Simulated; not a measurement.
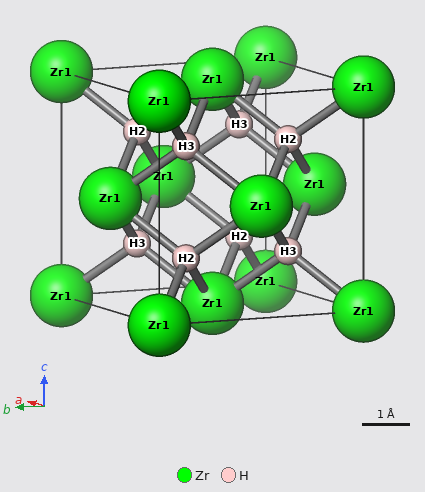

The structure (ball-and-stick view of the cell 4 times as large as that of the calculation, set on its symmetry axes, seen at an oblique angle; atoms are numbered from 1 in the order of the input). Near neighbours in the crystal (not all of them lie inside the picture): Zr has 8 H at 2.09 Å; H has 4 Zr at 2.09 Å.

# ZrH₂: single-point calculation

- system: ZrH₂ (Fm-3m, 3 atoms in the cell)
- method: DFT PBE, scalar-relativistic, plane waves, PAW, no spin polarisation

The structure derives from a Materials Project entry. Figures and captions count atoms from 1; the log counts them from 0 in places.

## The input
```yaml
crystal:
  lattice:
    - [0.0, 2.409225, 2.409225]
    - [2.409225, 0.0, 2.409225]
    - [2.409225, 2.409225, 0.0]
  atoms:
    - { symbol: Zr, position: [0.0, 0.0, 0.0] }
    - { symbol: H, position: [0.75, 0.75, 0.75] }
    - { symbol: H, position: [0.25, 0.25, 0.25] }
basis:
  ecutwfc: 420
kpoints:
  mp_grid: { grid: [6, 6, 6] }
hamiltonian:
  xc: pbe
scf:
  occupations: { method: gaussian, width: 0.1 }
output:
  forces: true
  stress: true
  eigenvalues: true
```

Run on 2 threads of AMD EPYC (Zen 5), 24 GiB of memory available, shared host.

Launch command:
```bash
dft run input.yaml --threads 2 --pin off --max-ram 5120MiB --backend cpu --events-out ev --progress --plain --runs-dir out
```

## Output
```
Engine: dft, x86_64-unknown-linux-gnu
Pseudopotentials: kind: paw
Pseudopotential: Zr, paw, valence charge 12, recommended cutoff 420 eV (normal), Zr.paw
Pseudopotential: H, paw, valence charge 1, recommended cutoff 420 eV (normal), H.paw
Functional definition: PBE
  parameter kappa = 0.804
  parameter beta = 0.06672455060314922
  exchange = pbe_x(kappa = kappa, mu = beta*pi^2/3)
  correlation = pbe_c(beta = beta)
Crystal: 3 atoms, lattice volume = 27.968 Å³
Basis set: ecut = 420 eV, 537 PW (Γ), exchange–correlation on 48×48×48 points (8 copies of the dense FFT grid, shifted against one another)
Bands: 11, of which v1, the nominal top of the filled ones, is band 7 counted from 1 (6 counted from 0)
Symmetry: 48 space group operations
Space group: Fm-3m (ITA 225), of the structure as read, at distance tolerance 3.0e-5 Å
k-points: 16 of 216
Non-local potential: Zr, projectors of the file, l = 0: 3, l = 1: 2, l = 2: 2, l = 3: 2
Non-local potential: H, projectors of the file, l = 0: 2, l = 1: 1
PAW form: soft (Blöchl's): semilocal exchange-correlation on the pseudo side does not see the compensation charge
PAW one-centre angular grid: Zr, 590 points (default); XC on 64 Gauss nodes
PAW one-centre angular grid: H, 110 points (default); XC on 64 Gauss nodes
Initial density: superposition of atomic densities (neutral atoms: chi_scale 0, normalization atom), corrected by the library's trained network
Initial wavefunctions: pseudopotential atomic-orbital guess
Functional: x = pbe(κ = 0.804, μ = 0.2195149727645171), c = pbe(β = 0.06672455060314922)
SCF iter   1: F=—  HF=-4217.289247 eV  |F-HF|=—  |Δ(HF+E_count)|=         —  Δρ=2.42e-3  dr2=1.60e-3  ethr=1.77e-3  ⟨swp⟩=5.0  Hψ=927  notcnv=0
preconditioner: auto → none  [metal: Δε(μ)=0.017 eV  Ē_g=7.707 eV  σ=0.100 eV  W_gap=0.09  n_scr=8 (ndim 8)  ℏωp=17.2 eV  f_vac=0.000  D(μ)=1.72/eV (n_scr^D=14)  sad-step TF]
SCF iter   2: F=—  HF=-4217.289245 eV  |F-HF|=—  |Δ(HF+E_count)|=   1.55e-6  Δρ=1.52e-3  dr2=7.32e-4  ethr=1.15e-5  ⟨swp⟩=1.8  Hψ=333  notcnv=0
SCF iter   3: F=—  HF=-4217.289344 eV  |F-HF|=—  |Δ(HF+E_count)|=   9.94e-5  Δρ=2.85e-4  dr2=1.46e-5  ethr=5.23e-6  ⟨swp⟩=2.0  Hψ=199  notcnv=0
SCF iter   4: F=—  HF=-4217.289351 eV  |F-HF|=—  |Δ(HF+E_count)|=   6.73e-6  Δρ=7.59e-5  dr2=1.28e-6  ethr=1.04e-7  ⟨swp⟩=2.1  Hψ=289  notcnv=0
iter 5 did not close the SCF: its close was put off for the readings that it lacked (scf_convergence_deferred on its scf_iter line)
SCF iter   5: F=-4217.289352 eV  HF=-4217.289352 eV  |F-HF|=3.34e-7  |Δ(HF+E_count)|=   9.30e-7  Δρ=3.20e-5  dr2=6.86e-8  ethr=9.12e-9  ⟨swp⟩=2.2  Hψ=265  notcnv=0
SCF iter   6: F=-4217.289352 eV  HF=-4217.289352 eV  |F-HF|=5.56e-9  |Δ(HF+E_count)|=   3.42e-7  Δρ=3.61e-6  dr2=7.95e-10  ethr=4.90e-10  ⟨swp⟩=2.1  Hψ=643  notcnv=0
SCF 1 converged in 6 iterations: F = -4217.289352 eV  dr2 = 7.95e-10
  greatest PAW one-centre occupation: 0.996 electrons in one spin orbital (limit 2), on the Zr atom at site 0 (counted from 0), in its partial waves of l = 0
SCF converged after 6 iterations
Free energy (F): -4217.289352 eV
Harris-Foulkes:  -4217.289352 eV  (|F-HF|=5.56e-9)
Internal energy: -4217.280749 eV  (E = F + TS)
E sigma→0 (E₀):  -4217.285051 eV
Entropy (-TS):   -0.008604 eV (-2.868 meV/atom)
Fermi energy:    12.702688 eV
--- Per-component energies (eV) ---
  E_band       = -111.180092
  E_kinetic    = 362.365638
  E_local      = -671.246544  (includes V_loc(G=0)·N_el)
  E_nonlocal   = 81.865086
  E_hartree    = 206.715972
  E_xc         = -181.170044
  E_vxc        = -216.293705  (∫ρ·V_xc dr)
  E_paw        = -2954.819168  (= ΣΔE_a)
  E_vpaw       = -81.299751  (= ΣTr[D̂ρ^β])
  E_aug_tail   = -0.002705  (compensation charges beyond the density's cutoff)
  E_ewald      = -1060.988984
  E_smearing   = -0.008604  (= −TS)
  E_closure    = 0.000000  (closes the sum)
  Σ components = -4217.289352   (vs F -4217.289352, Δ=0.00e0)
--- Forces (eV/Å), atoms counted from 1 ---
  atom   1  Zr    -0.00000000     0.00000000     0.00000000
  atom   2  H      0.00000000     0.00000000     0.00000000
  atom   3  H      0.00000000     0.00000000     0.00000000
  max |Σ_I F_I| component: 1.73e-18 eV/Å
--- Stress (GPa, compression-positive) ---
       -0.929994      -0.000000       0.000000
       -0.000000      -0.929994       0.000000
       -0.000000      -0.000000      -0.929994
  P = ⅓ Tr σ = -0.9300 GPa (-9.300 kbar)
--- Band table (eV; the first three rows and the last of 16) ---
  k-point 0: bands = ["-36.5961", "-14.3528", "-14.3528", "-14.3528", "3.0892", "11.2843", "12.4028", "12.4028", "12.4028", "14.9394", "14.9394"]
  k-point 1: bands = ["-36.5776", "-14.5210", "-14.3729", "-14.3729", "3.7310", "9.1461", "12.6922", "12.6922", "14.7254", "14.7254", "15.3170"]
  k-point 2: bands = ["-36.5402", "-14.8422", "-14.4127", "-14.4127", "4.9457", "7.9774", "12.7111", "12.7111", "15.3659", "15.3659", "17.3644"]
  k-point 15: bands = ["-36.4967", "-14.8812", "-14.6721", "-14.5694", "6.5788", "7.5284", "10.1152", "14.4569", "16.5281", "17.2216", "18.6088"]
```

## Results in brief

- outcome: converged
- space group (tolerance 0.01 Å): Fm-3m (225)
- electrons treated: 14
- free energy: −4217.2894 eV
- Fermi energy: 12.703 eV
- gap on the k-point mesh: none (metallic)
- pressure: −0.93 GPa
- largest force (length of the vector): under 0.001 eV/Å
- wall time: 0.97 s (CPU time 1.1 s)
- peak memory: 0.34 GiB
